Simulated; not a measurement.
## Electronic structure of InAs in real space

The calculation's input:

```
crystal:
  lattice:
    - [4.1910076819, 0.0, 0.0]
    - [-2.0955038409, 3.62951912, 0.0]
    - [0.0, 0.0, 7.7818630637]
  atoms:
    - { symbol: In, position: [0.6666666667, 0.3333333333, 0.5004909466] }
    - { symbol: In, position: [0.3333333333, 0.6666666667, 0.0004909466] }
    - { symbol: As, position: [0.6666666667, 0.3333333333, 0.8973844413] }
    - { symbol: As, position: [0.3333333333, 0.6666666667, 0.3973844413] }
basis:
  ecutwfc: 420
kpoints:
  mp_grid: { grid: [12, 12, 6] }
hamiltonian:
  xc: pbe
  pseudopotentials: { kind: paw, paw: { folder: soft_1 } }
scf:
  occupations: { method: gaussian, width: 0.15 }
output:
  forces: true
  stress: true
  eigenvalues: true
  write_density: true
  write_potential: true
  elf: true
  volumetric_format: npy
```

Launched as:

```sh
dft run input.yaml --threads 2 --pin off --max-ram 4096MiB --backend cpu --events-out ev --progress --plain --runs-dir out
```

Below, planes, directions and counts refer to the conventional cell (a = 4.19 Å, b = 4.19 Å, c = 7.78 Å, α = 90.00°, β = 90.00°, γ = 120.00°).

Space group P6₃mc; a point of a scan over the structure, not its minimum; a structure from a database of computed crystals, not necessarily the ambient phase; changed on purpose from its base cell (shift of As3 along [0 0 1], its symmetry partners moved alike: +0.161 A in the relaxed cell; c/a of the conventional cell at fixed volume 1.8568); not relaxed (largest force 1.1 eV/Å); computed pressure about 3 GPa in this cell; PAW files of the earlier set (soft_1).

Method: DFT PBE, scalar-relativistic, plane waves, PAW.

In a PAW calculation such maps are meaningful between the atoms, not at the nuclei.

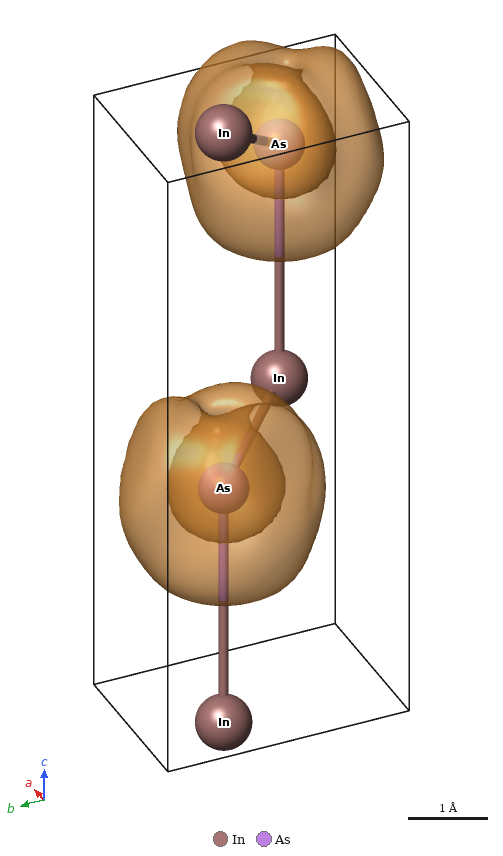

Figure 1. Isosurface of the ELF at 0.6 (orange), seen at an oblique angle. Only the valence region is drawn (cores and ρ < 0.01 e/Å³ removed). Sticks mark near contacts.

**Where are the electrons localised?**

At this value the surface marks out two regions wrapped around As (the valence shell of each), counted in one cell of 4 atoms. Any copies at cell faces, edges or corners count once. Along the contacts the grid gives the following. In–As (2.55 Å): the ELF is about 0.55 at the midpoint.

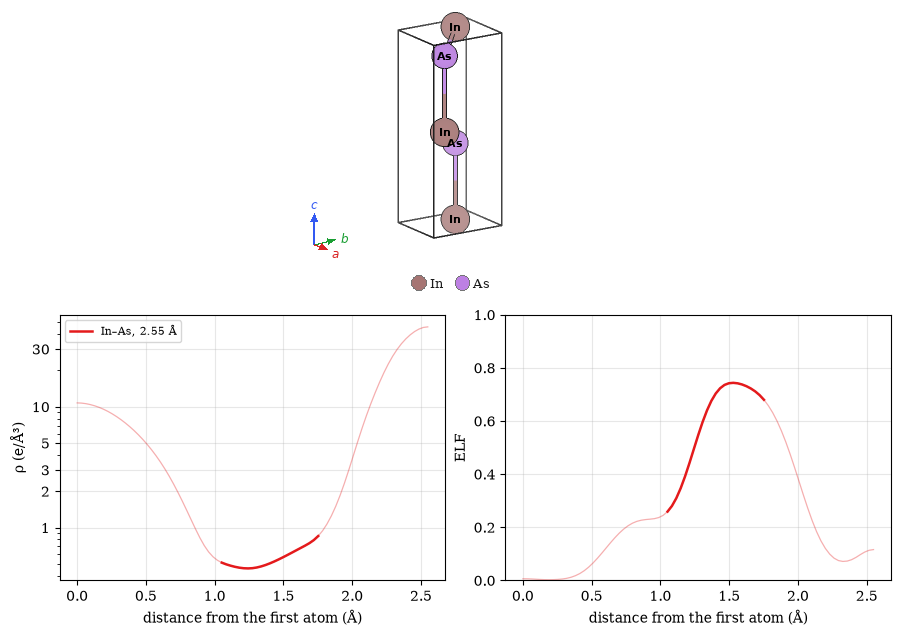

Figure 2. Valence pseudo-density and ELF along straight lines between neighbouring atoms. Thin, pale parts lie inside the atomic spheres. The structure is drawn too.

**What can be read from the curves?**

In–As (2.55 Å): ρ at the midpoint is about 0.46 e/Å³; the ELF is about 0.55 at the midpoint.

**Metal or insulator at this level of theory?**

It is gapped, with a Kohn–Sham gap of 0.33 eV on the k-point mesh (the band edges may lie off the mesh, which would make the gap smaller).

The PBE single point behind this (4 atoms in its input) needed 36 s (wall time) on 2 threads of Arm Neoverse N1, with a peak memory of 0.49 GiB. The host was shared, so the time is rough. The program was a development build.
